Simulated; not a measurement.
# HfO2: S on a O site, part 3 of 4

Aim: put S on a O site into a supercell of HfO2, relax it, and see where its spin, its levels and any extra charge sit.

DFT PBE, scalar-relativistic, plane waves, PAW.

## 4. The neutral defect

The input, input.yaml:

```yaml
crystal:
  lattice:
    - [-5.115, 5.115, 0.0]
    - [0.0, 5.115, 5.115]
    - [2.5575, 7.6725, -5.115]
  atoms:
    - { symbol: Hf, position: [-0.0085369615, -0.0040074957, 0.0001214742], spin: 0.2 }
    - { symbol: Hf, position: [0.6633098472, 0.3144884444, 0.3529683809], spin: 0.2 }
    - { symbol: Hf, position: [0.3189922641, 0.6820552464, 0.6472265577] }
    - { symbol: Hf, position: [0.4692824974, 0.4904111401, -0.0066689857], spin: 0.2 }
    - { symbol: Hf, position: [0.1670025934, 0.8215526353, 0.3224496557] }
    - { symbol: Hf, position: [0.8293383344, 0.1662975383, 0.6608428922] }
    - { symbol: Hf, position: [0.0308186833, 0.5193309564, -0.0445689578], spin: 0.2 }
    - { symbol: Hf, position: [0.6759313662, 0.8208428409, 0.325762019] }
    - { symbol: Hf, position: [0.3245233824, 0.1475207651, 0.6677470274] }
    - { symbol: Hf, position: [0.4892433938, -0.001211942, -0.0105449305] }
    - { symbol: Hf, position: [0.1634870032, 0.3194833499, 0.3305416444] }
    - { symbol: Hf, position: [0.8382282202, 0.652745778, 0.6562722669] }
    - { symbol: S, position: [0.7673876183, 0.3953093903, 0.0861808859], spin: 0.2 }
    - { symbol: O, position: [0.4248190461, 0.7176319496, 0.4088829238] }
    - { symbol: O, position: [0.0992192658, 0.0299546315, 0.7444666339] }
    - { symbol: O, position: [0.3066731201, 0.7975560555, 0.0858812091] }
    - { symbol: O, position: [0.9749505256, 0.1212763686, 0.4255914425] }
    - { symbol: O, position: [0.672521403, 0.4579731609, 0.7780722838] }
    - { symbol: O, position: [0.8467723336, 0.7803343653, 0.0984919951] }
    - { symbol: O, position: [0.484287214, 0.1263593347, 0.4378733534] }
    - { symbol: O, position: [0.1590120504, 0.4669017018, 0.7316788137] }
    - { symbol: O, position: [0.252771119, 0.3663892677, 0.0761005826] }
    - { symbol: O, position: [0.9324988525, 0.715730607, 0.4180633817] }
    - { symbol: O, position: [0.5891144013, 0.0645441869, 0.7407147109] }
    - { symbol: O, position: [0.3894449974, 0.0214521373, 0.2253865298] }
    - { symbol: O, position: [0.0424950061, 0.346834994, 0.562645284] }
    - { symbol: O, position: [0.7439651186, 0.7237000992, 0.8826327288] }
    - { symbol: O, position: [0.850316765, 0.4849479835, 0.3155336028] }
    - { symbol: O, position: [0.5345433844, 0.8047397927, 0.6147755795] }
    - { symbol: O, position: [0.2087273451, 0.1408089649, 0.9229160349] }
    - { symbol: O, position: [0.355881122, 0.4721575709, 0.283534379] }
    - { symbol: O, position: [0.0213225393, 0.8229963402, 0.6094369221] }
    - { symbol: O, position: [0.6921177052, 0.138395502, 0.9513557348] }
    - { symbol: O, position: [0.8751864139, 0.0213783705, 0.2348589354] }
    - { symbol: O, position: [0.5621797141, 0.3819580953, 0.5726541693] }
    - { symbol: O, position: [0.2226176643, 0.6874202819, 0.8848925362] }
magnetization:
  spin_polarized: true
basis:
  ecutwfc: 420
  fft_grid_basis: typed
kpoints:
  mp_grid: { grid: [2, 2, 2] }
hamiltonian:
  xc: pbe
  pseudopotentials: { kind: paw }
scf:
  occupations: { method: gaussian, width: 0.05 }
output:
  forces: true
  stress: false
  eigenvalues: true
  bader: true
  write_density: true
  volumetric_format: npy
  populations: true
```

Launch:

```console
$ dft run input.yaml --threads 4 --pin off --max-ram 10240MiB --backend cpu --events-out ev --progress --plain --runs-dir out
```

Output:

```text
Warning: RAYON_NUM_THREADS=4 ignored (pool sized by the plan → 4); use --threads N
Engine: dft, aarch64-unknown-linux-gnu
Pseudopotentials: kind: paw
Pseudopotential: Hf, paw, valence charge 26, recommended cutoff 420 eV (normal), Hf.paw
Pseudopotential: S, paw, valence charge 6, recommended cutoff 420 eV (normal), S.paw
Pseudopotential: O, paw, valence charge 6, recommended cutoff 420 eV (normal), O.paw
Functional definition: PBE
  parameter kappa = 0.804
  parameter beta = 0.06672455060314922
  exchange = pbe_x(kappa = kappa, mu = beta*pi^2/3)
  correlation = pbe_c(beta = beta)
Crystal: 36 atoms, lattice volume = 401.475 Å³
Basis set: ecut = 420 eV, 7857 PW (Γ), exchange–correlation on 100×100×128 points (8 copies of the dense FFT grid, shifted against one another)
Bands: 275, of which v1, the nominal top of the filled ones, is band 228 counted from 1 (227 counted from 0)
Symmetry: 1 space group operations
Space group: P1 (ITA 1), of the structure as read, at distance tolerance 7.4e-5 Å
Magnetic group: BNS 1.1 (UNI 1), of the structure as read, at distance tolerance 7.4e-5 Å
k-points: 8
Non-local potential: Hf, projectors of the file, l = 0: 3, l = 1: 2, l = 2: 2, l = 3: 3
Non-local potential: S, projectors of the file, l = 0: 2, l = 1: 2, l = 2: 2
Non-local potential: O, projectors of the file, l = 0: 2, l = 1: 2, l = 2: 1
PAW form: soft (Blöchl's): semilocal exchange-correlation on the pseudo side does not see the compensation charge
PAW one-centre angular grid: Hf, 590 points (default); XC on 64 Gauss nodes
PAW one-centre angular grid: S, 110 points (default); XC on 64 Gauss nodes
PAW one-centre angular grid: O, 110 points (default); XC on 64 Gauss nodes
Initial density: superposition of atomic densities (chi_scale 0.1, normalization cell, long waves kept (reshape's long-wave potential 0.25 eV rms))
Starting moments: Σ|m| = 1 μB on 5 of 36 sites
Initial wavefunctions: pseudopotential atomic-orbital guess
Functional: x = pbe(κ = 0.804, μ = 0.2195149727645171), c = pbe(β = 0.06672455060314922)
SCF iter   1: F=—  HF=-202673.800839 eV  |F-HF|=—  |Δ(HF+E_count)|=         —  Δρ=4.23e-2 (↑4.13e-2 ↓4.23e-2)  dr2=2.45e1  dr2_m=2.55e-2  M=0.000 μB ∫|m|=0.118 μB  β_m=0.30  ethr=3.10e-3  ⟨swp⟩=5.3  Hψ=13514  notcnv=0  defer=302
Mixer restart at iter 1: flushing history
preconditioner: auto → Resta (q_TF=auto, 2.787 Å⁻¹)  ε∞=5.1  [insulator: Δε(μ)=2.744 eV  Ē_g=18.922 eV  σ=0.050 eV  W_gap=1.00  n_scr=148 (ndim 8)  ℏωp=38.5 eV  f_vac=0.001  D(μ)=0.00/eV (n_scr^D=0)  ε∞_Penn≈5.1]
spin=Collinear: Resta preconditioning applied to the charge; magnetization (m = ρ↑ − ρ↓) channel mixes plain (no charge-response kernel on spin).
SCF iter   2: F=—  HF=-202670.907092 eV  |F-HF|=—  |Δ(HF+E_count)|=    2.89e0  Δρ=2.83e-2 (↑2.75e-2 ↓2.83e-2)  dr2=1.14e1  dr2_m=1.28e-2  M=0.000 μB ∫|m|=0.093 μB  β_m=0.54  ethr=3.10e-3  ⟨swp⟩=3.0  Hψ=7640  notcnv=0  defer=672
SCF iter   3: F=—  HF=-202669.357928 eV  |F-HF|=—  |Δ(HF+E_count)|=    1.55e0  Δρ=1.04e-2 (↑1.02e-2 ↓1.04e-2)  dr2=1.81e0  dr2_m=6.67e-4  M=0.000 μB ∫|m|=0.036 μB  β_m=0.54  ethr=2.50e-3  ⟨swp⟩=2.1  Hψ=5747  notcnv=0  defer=672
SCF iter   4: F=—  HF=-202669.101619 eV  |F-HF|=—  |Δ(HF+E_count)|=   2.56e-1  Δρ=3.81e-3 (↑3.81e-3 ↓3.80e-3)  dr2=2.11e-1  dr2_m=8.23e-5  M=0.000 μB ∫|m|=0.008 μB  β_m=0.77  ethr=3.97e-4  ⟨swp⟩=3.5  Hψ=8280  notcnv=0  defer=669
SCF iter   5: F=—  HF=-202669.215798 eV  |F-HF|=—  |Δ(HF+E_count)|=   1.14e-1  Δρ=1.58e-3 (↑1.58e-3 ↓1.57e-3)  dr2=4.24e-2  dr2_m=5.68e-7  M=0.000 μB ∫|m|=0.002 μB  β_m=0.69  ethr=4.64e-5  ⟨swp⟩=2.6  Hψ=7612  notcnv=0  defer=658
SCF iter   6: F=—  HF=-202669.205669 eV  |F-HF|=—  |Δ(HF+E_count)|=   1.01e-2  Δρ=4.50e-4 (↑4.50e-4 ↓4.48e-4)  dr2=3.29e-3  dr2_m=9.00e-7  M=0.000 μB ∫|m|=0.001 μB  β_m=0.82  ethr=9.29e-6  ⟨swp⟩=2.0  Hψ=8032  notcnv=0  defer=658
SCF iter   7: F=—  HF=-202669.211466 eV  |F-HF|=—  |Δ(HF+E_count)|=   5.80e-3  Δρ=2.33e-4 (↑2.33e-4 ↓2.31e-4)  dr2=8.51e-4  dr2_m=4.64e-8  M=0.000 μB ∫|m|=0.000 μB  β_m=0.91  ethr=7.23e-7  ⟨swp⟩=2.0  Hψ=8048  notcnv=0  defer=658
SCF iter   8: F=—  HF=-202669.212532 eV  |F-HF|=—  |Δ(HF+E_count)|=   1.07e-3  Δρ=1.64e-4 (↑1.64e-4 ↓1.63e-4)  dr2=3.56e-4  dr2_m=2.18e-8  M=0.000 μB ∫|m|=0.000 μB  β_m=0.72  ethr=1.87e-7  ⟨swp⟩=3.0  Hψ=8094  notcnv=0  defer=658
SCF iter   9: F=—  HF=-202669.212357 eV  |F-HF|=—  |Δ(HF+E_count)|=   1.76e-4  Δρ=4.40e-5 (↑4.40e-5 ↓4.31e-5)  dr2=2.36e-5  dr2_m=1.01e-8  M=0.000 μB ∫|m|=0.000 μB  β_m=0.85  ethr=7.81e-8  ⟨swp⟩=2.2  Hψ=8052  notcnv=0  defer=658
SCF iter  10: F=—  HF=-202669.212367 eV  |F-HF|=—  |Δ(HF+E_count)|=   9.96e-6  Δρ=2.87e-5 (↑2.87e-5 ↓2.85e-5)  dr2=1.04e-5  dr2_m=5.01e-10  M=0.000 μB ∫|m|=0.000 μB  β_m=0.74  ethr=5.17e-9  ⟨swp⟩=2.0  Hψ=8048  notcnv=0  defer=658
SCF iter  11: F=—  HF=-202669.212367 eV  |F-HF|=—  |Δ(HF+E_count)|=   7.04e-8  Δρ=1.24e-5 (↑1.21e-5 ↓1.24e-5)  dr2=1.90e-6  dr2_m=2.64e-10  M=0.000 μB ∫|m|=0.000 μB  β_m=0.65  ethr=2.27e-9  ⟨swp⟩=2.0  Hψ=8048  notcnv=0  defer=658
SCF iter  12: F=—  HF=-202669.212367 eV  |F-HF|=—  |Δ(HF+E_count)|=   5.77e-7  Δρ=3.92e-6 (↑3.92e-6 ↓3.88e-6)  dr2=2.11e-7  dr2_m=7.55e-11  M=0.000 μB ∫|m|=0.000 μB  β_m=0.83  ethr=4.16e-10  ⟨swp⟩=2.0  Hψ=8048  notcnv=0  defer=658
SCF iter  13: F=-202669.212368 eV  HF=-202669.212368 eV  |F-HF|=6.46e-9  |Δ(HF+E_count)|=   3.25e-7  Δρ=1.23e-6 (↑1.22e-6 ↓1.23e-6)  dr2=2.79e-8  dr2_m=1.58e-12  M=0.000 μB ∫|m|=0.000 μB  ethr=2.19e-11  ⟨swp⟩=9.1  Hψ=20310  notcnv=0
SCF 1 converged in 13 iterations: F = -202669.212368 eV  dr2 = 2.79e-8
WARN: the starting moments were not kept: the SCF closed with an absolute magnetisation of 1.5e-6 μB, where they sum to 1 μB in size (5 sites). That is at most 0.1 of that sum. Measured as dr2_m measures the in/out step, that magnetisation stands 4.2e-14 eV from none, at or under the dr2_threshold of 1.0e-7 eV: it is no larger than a step whose dr2_m would equal this threshold. The system may hold no moment; this SCF shows only that its start led to no more than that. To try another start: raise the starting moments (crystal.atoms[].spin, magnetization.per_species, magnetization.initial_magnetization, or on a non-collinear deck that types none of these the spinor_matrix: blocks that start its atoms; where the total moment is fixed, keep their sum and leave initial_magnetization as it is; typed ones take the place of any that the run laid by itself, positive ones on a crystal's lanthanoids without a Hubbard term where scf.initial_density.shell_occupations: [] is typed) or, if the notice of its spin-set hold's release reads "site moments contracting" or "site moments show no strong build", lengthen the hold (scf.mixing.spin_hold: { on: { confirm: 4 } }). Each may lead to a state that holds a moment. A second SCF, from the converged charge density, with the starting moments and any scf.initial_density.shell_occupations laid on it anew, would have followed, and was not run: the deck does not ask for one (magnetization.retry_lost_moments is false, the default). To let it run, set magnetization.retry_lost_moments: true and run the deck again, where that key's refused combinations let it; where memory then withholds it, that run's warning says so.
SCF converged after 13 iterations
Magnetization: 0.0000 μB (228.0000 up, 228.0000 down)
Absolute magnetization: 0.0000 μB (∫|ρ↑−ρ↓|, with the PAW one-centre terms)
Spin contamination: 0.0000 ħ² per cell (⟨S²⟩ above its minimum at these occupations)
Per-site moments (μB) at R_I (Å): [(1.2163110100675201e-8, 0.8572987517120988), (8.918788996971969e-9, 0.8312654707262861), (-6.499426356297143e-9, 0.8312330806808442), (4.528251431084513e-9, 0.8258269930862794), (-1.0058688006896298e-8, 0.8414585506630045), (-9.203788720746457e-9, 0.8461784629364849), (1.3084681203111531e-9, 0.829380805295944), (-1.0089247358816967e-8, 0.8443632843935494), (-8.421837533515691e-9, 0.8417415201105537), (-1.405625716159509e-8, 0.8330258435760289), (-1.23083211430413e-8, 0.8306196535986652), (-7.463038141565157e-9, 0.852530316649676), (-1.6895447453158928e-8, 0.9660385200778042), (8.06777063043424e-9, 0.8510292553463238), (1.815577719221693e-8, 0.8417415201105537), (1.6170579098446637e-8, 0.8672174577482737), (8.231783080068179e-9, 0.8618317404728845), (1.837485390431586e-8, 0.8258269930862794), (1.1763032005219458e-8, 0.8443632843935494), (6.740211276061232e-9, 0.8480348891352404), (1.0369335952632228e-8, 0.829380805295944), (1.1215355795007962e-8, 0.8336067961235354), (5.8612698587978445e-9, 0.8414585506630045), (5.160069740578266e-9, 0.8461784629364849), (9.80021993224329e-9, 0.8637713817508891), (5.8144968356823055e-9, 0.8515658874630644), (1.6557167459893062e-8, 0.8330258435760289), (1.800585088248613e-8, 0.8306196535986652), (3.5910262714046274e-10, 0.8482682407732589), (1.462368680768273e-8, 0.8477033242361806), (3.602660864971797e-8, 0.8488830125839303), (5.664851575987916e-10, 0.8312330806808442), (1.7011217590733088e-8, 0.8498746839820692), (-3.301413096065844e-10, 0.8613398168477326), (6.193222138076681e-9, 0.8312654707262861), (-9.504271326306822e-9, 0.8718987275019451)]
Free energy (F): -202669.212368 eV
Harris-Foulkes:  -202669.212368 eV  (|F-HF|=6.46e-9)
Internal energy: -202669.212368 eV  (E = F + TS)
E sigma→0 (E₀):  -202669.212368 eV
Fermi energy:    17.606869 eV
--- Per-component energies (eV) ---
  E_band       = 541.736557
  E_kinetic    = 9238.306435
  E_local      = -70786.263037  (includes V_loc(G=0)·N_el)
  E_nonlocal   = -13778.335300
  E_hartree    = 32536.572687
  E_xc         = -5409.570686
  E_vxc        = -5468.205450  (∫ρ·V_xc dr)
  E_paw        = -87369.182206  (= ΣΔE_a)
  E_vpaw       = 16263.028000  (= ΣTr[D̂ρ^β])
  E_aug_tail   = 0.057260  (compensation charges beyond the density's cutoff)
  E_ewald      = -67100.797520
  E_smearing   = -0.000000  (= −TS)
  E_closure    = 0.000000  (closes the sum)
  Σ components = -202669.212368   (vs F -202669.212368, Δ=0.00e0)
--- Forces (eV/Å), atoms counted from 1 ---
  atom   1  Hf    -0.00692472    -0.00581114     0.00928980
  atom   2  Hf    -0.00119269     0.00932742    -0.00251642
  atom   3  Hf     0.01509460    -0.00372803     0.00576451
  atom   4  Hf    -0.01461117    -0.00125941     0.00668310
  atom   5  Hf     0.00492479     0.01350607    -0.00240627
  atom   6  Hf    -0.00016582    -0.00306974    -0.00687163
  atom   7  Hf    -0.00692266    -0.01205679    -0.00224576
  atom   8  Hf     0.00474254    -0.00366319     0.00087664
  atom   9  Hf     0.00649601     0.00471682    -0.00799248
  atom  10  Hf    -0.01045077    -0.00480037     0.00525293
  atom  11  Hf     0.00501468    -0.00201178    -0.00567183
  atom  12  Hf     0.00040229     0.00744210     0.00370245
  atom  13  S      0.00552464     0.00026625    -0.00673257
  atom  14  O     -0.00445947    -0.00533010     0.00782367
  atom  15  O     -0.00404610     0.00579074    -0.00109942
  atom  16  O     -0.00191813     0.00208373    -0.00196783
  atom  17  O     -0.01021402    -0.00924454     0.00551150
  atom  18  O      0.01100293     0.01111181    -0.00786820
  atom  19  O      0.00891432     0.00661024    -0.00630015
  atom  20  O     -0.00487597    -0.00464595     0.00483814
  atom  21  O      0.00243597    -0.00122683    -0.00352376
  atom  22  O      0.00870713    -0.00080502    -0.00369802
  atom  23  O     -0.00358098    -0.00349730     0.00578921
  atom  24  O      0.00207080     0.00074672    -0.00089158
  atom  25  O      0.00140449     0.00828792     0.00033538
  atom  26  O     -0.00883425    -0.00656439     0.00036337
  atom  27  O     -0.00132642     0.00939193    -0.00081497
  atom  28  O      0.00165564    -0.00414739     0.00460780
  atom  29  O     -0.00016774     0.00073705     0.00556521
  atom  30  O      0.00159456    -0.00183188    -0.00123709
  atom  31  O     -0.00172116     0.00041593    -0.00235155
  atom  32  O      0.00160631    -0.00292694     0.00084982
  atom  33  O      0.00367483     0.00515509    -0.00209959
  atom  34  O      0.00200687    -0.00057975    -0.00119194
  atom  35  O     -0.01081450    -0.01234905     0.00538027
  atom  36  O      0.00495017     0.00409052    -0.00520304
  max |Σ_I F_I| component: 1.31e-4 eV/Å
--- Band table (eV; the first three rows and the last of 16) ---
  k-point 0 ↑: bands = ["-45.3624", "-45.1481", "-45.1126", "-45.1088", "-45.1075", "-45.0554", "-45.0507", "-45.0487", "-45.0364", "-45.0205", "-45.0168", "-44.9990", "-14.2889", "-14.2515", "-14.2197", "-14.1996", "-14.1796", "-14.1403", "-14.1153", "-14.1026", "-14.0675", "-14.0589", "-14.0465", "-13.9942", "-13.9737", "-13.9268", "-13.9132", "-13.8890", "-13.8832", "-13.8637", "-13.8568", "-13.8338", "-13.8248", "-13.7987", "-13.7938", "-13.7924", "-13.7784", "-13.7735", "-13.7624", "-13.7537", "-13.7417", "-13.7366", "-13.7189", "-13.7090", "-13.6877", "-13.6803", "-13.6630", "-13.6460", "-3.0189", "-2.1714", "-2.1032", "-2.0360", "-1.8301", "-1.7436", "-1.6612", "-1.4717", "-1.4533", "-1.2787", "-1.2491", "-1.1722", "-1.0943", "-1.0771", "-1.0433", "-0.9681", "-0.9411", "-0.8987", "-0.8698", "-0.7662", "-0.7189", "-0.6254", "-0.5136", "4.0861", "4.7510", "4.7577", "4.7687", "4.7713", "4.7801", "4.7876", "4.7992", "4.9720", "4.9748", "4.9847", "4.9878", "4.9931", "5.0025", "5.0041", "5.0070", "5.0100", "5.0135", "5.0172", "5.0186", "5.0198", "5.0231", "5.0248", "5.0278", "5.0312", "5.0336", "5.0349", "5.0368", "5.0392", "5.0408", "5.0435", "5.0471", "5.0483", "5.0516", "5.0544", "5.0612", "5.0650", "5.0656", "5.0691", "5.0714", "5.0739", "5.0769", "5.0789", "5.0815", "5.0839", "5.0886", "5.0895", "5.0912", "5.0938", "5.0952", "5.0982", "5.0988", "5.1019", "5.1031", "5.1064", "5.1093", "5.1124", "5.1128", "5.1140", "5.1169", "5.1194", "5.1206", "5.1274", "5.1286", "5.1314", "5.1336", "5.1361", "5.1394", "5.1417", "5.1429", "5.1494", "5.1536", "5.1541", "5.1583", "5.1608", "5.1645", "5.1682", "5.1705", "5.1720", "5.1825", "5.1851", "5.1943", "5.2008", "5.2219", "5.2960", "9.6267", "9.7547", "9.8534", "9.9395", "10.0372", "10.3212", "10.5227", "10.5808", "10.7170", "10.7674", "10.8341", "10.9271", "11.0752", "11.1235", "11.1400", "11.1870", "11.2235", "11.3853", "11.4390", "11.5249", "11.6337", "11.6815", "11.7042", "11.7421", "11.8126", "11.8779", "11.9966", "12.1040", "12.1720", "12.2313", "12.3195", "12.3440", "12.3968", "12.4817", "12.5697", "12.8374", "12.8525", "12.9004", "12.9966", "13.0590", "13.1947", "13.2932", "13.4063", "13.4433", "13.5599", "13.5862", "13.6489", "13.6827", "13.7533", "13.7735", "13.8742", "13.9355", "13.9748", "13.9860", "14.0259", "14.1041", "14.1120", "14.2333", "14.3530", "14.3968", "14.4512", "14.4860", "14.5346", "14.5906", "14.6878", "14.7158", "14.8119", "15.0167", "15.0372", "15.2219", "15.5386", "15.6806", "19.5115", "19.6011", "19.7928", "19.8373", "19.9597", "20.1605", "20.1789", "20.2683", "20.4768", "20.5140", "20.5705", "20.6302", "20.7091", "20.7644", "20.7962", "20.9533", "21.0022", "21.0429", "21.1486", "21.1897", "21.2532", "21.2739", "21.3579", "21.4011", "21.6964", "21.8068", "21.9991", "22.1169", "22.2577", "22.2633", "22.4162", "22.4712", "22.5495", "22.6337", "22.6669", "22.8755", "22.9638", "23.0606", "23.0757", "23.1647", "23.4891", "23.8389", "24.0221", "24.0937", "24.2133", "24.2337", "24.3110"]
[... 3 lines left out ...]
--- Löwdin populations: 36 sites ---
  site symbol       q [e]    m [muB]
     0     Hf     24.6210     0.0000
     1     Hf     24.6803     0.0000
     2     Hf     24.6080    -0.0000
     3     Hf     24.7265     0.0000
     4     Hf     24.5681    -0.0000
     5     Hf     24.5735    -0.0000
     6     Hf     24.7503     0.0000
     7     Hf     24.5596    -0.0000
     8     Hf     24.5921    -0.0000
     9     Hf     24.5798    -0.0000
    10     Hf     24.5773    -0.0000
    11     Hf     24.5664    -0.0000
    12      S      6.2184    -0.0000
    13      O      6.6589     0.0000
    14      O      6.6611     0.0000
    15      O      6.6847     0.0000
    16      O      6.6625     0.0000
    17      O      6.6611     0.0000
    18      O      6.6536     0.0000
    19      O      6.6876    -0.0000
    20      O      6.6478     0.0000
    21      O      6.6524    -0.0000
    22      O      6.6478    -0.0000
    23      O      6.6652    -0.0000
    24      O      6.6954     0.0000
    25      O      6.6648     0.0000
    26      O      6.6520     0.0000
    27      O      6.6492     0.0000
    28      O      6.6663    -0.0000
    29      O      6.6728     0.0000
    30      O      6.7016     0.0000
    31      O      6.6532    -0.0000
    32      O      6.6646     0.0000
    33      O      6.6639    -0.0000
    34      O      6.6349    -0.0000
    35      O      6.6463    -0.0000
  spilling = 0.002480 (of n_electrons = 456.000000)
--- Bader charges: 36 sites ---
  site symbol  charge [e]  shift [e]    m [muB]
     0     Hf      2.6196     0.0044     0.0000
     1     Hf      2.5831     0.0047     0.0000
     2     Hf      2.6345     0.0064     0.0000
     3     Hf      2.5333     0.0056     0.0000
     4     Hf      2.6542     0.0055     0.0000
     5     Hf      2.6611     0.0055     0.0000
     6     Hf      2.5405     0.0059     0.0000
     7     Hf      2.6609     0.0051     0.0000
     8     Hf      2.6454     0.0060     0.0000
     9     Hf      2.6417     0.0057     0.0000
    10     Hf      2.6388     0.0057     0.0000
    11     Hf      2.6629     0.0056     0.0000
    12      S     -1.0989     0.0011     0.0000
    13      O     -1.3255     0.0029     0.0000
    14      O     -1.3258     0.0028     0.0000
    15      O     -1.3471     0.0022     0.0000
    16      O     -1.3237     0.0025     0.0000
    17      O     -1.3044     0.0030     0.0000
    18      O     -1.3082     0.0031     0.0000
    19      O     -1.3437     0.0025     0.0000
    20      O     -1.3241     0.0030     0.0000
    21      O     -1.3265     0.0030     0.0000
    22      O     -1.3076     0.0032     0.0000
    23      O     -1.3132     0.0030     0.0000
    24      O     -1.3411     0.0023     0.0000
    25      O     -1.3265     0.0026     0.0000
    26      O     -1.3025     0.0033     0.0000
    27      O     -1.2819     0.0033     0.0000
    28      O     -1.3334     0.0029     0.0000
    29      O     -1.3241     0.0024     0.0000
    30      O     -1.3342     0.0022     0.0000
    31      O     -1.3061     0.0030     0.0000
    32      O     -1.3201     0.0027     0.0000
    33      O     -1.3168     0.0024     0.0000
    34      O     -1.3041     0.0037     0.0000
    35      O     -1.3363     0.0028     0.0000
  estimated error of the sums over rays = 4.8e-4 e
```

Wall time 4.3 min (4 threads of Arm Neoverse N1, shared host); peak memory 3 GiB.

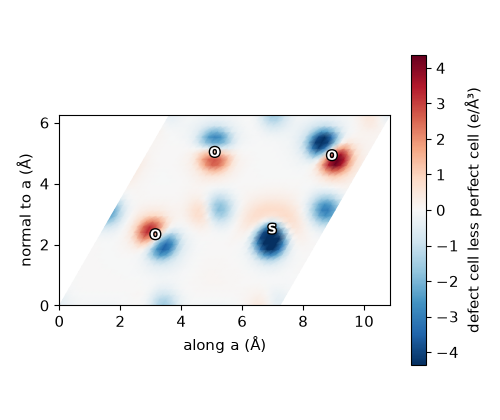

Density of the defect cell less that of the perfect one in a lattice plane of the grid's cell (edges 7.23 and 7.23 Å, at 0.086 of the third edge), which holds S and O; moved atoms show as pairs of gain and loss.

[end of part 3 of 4]
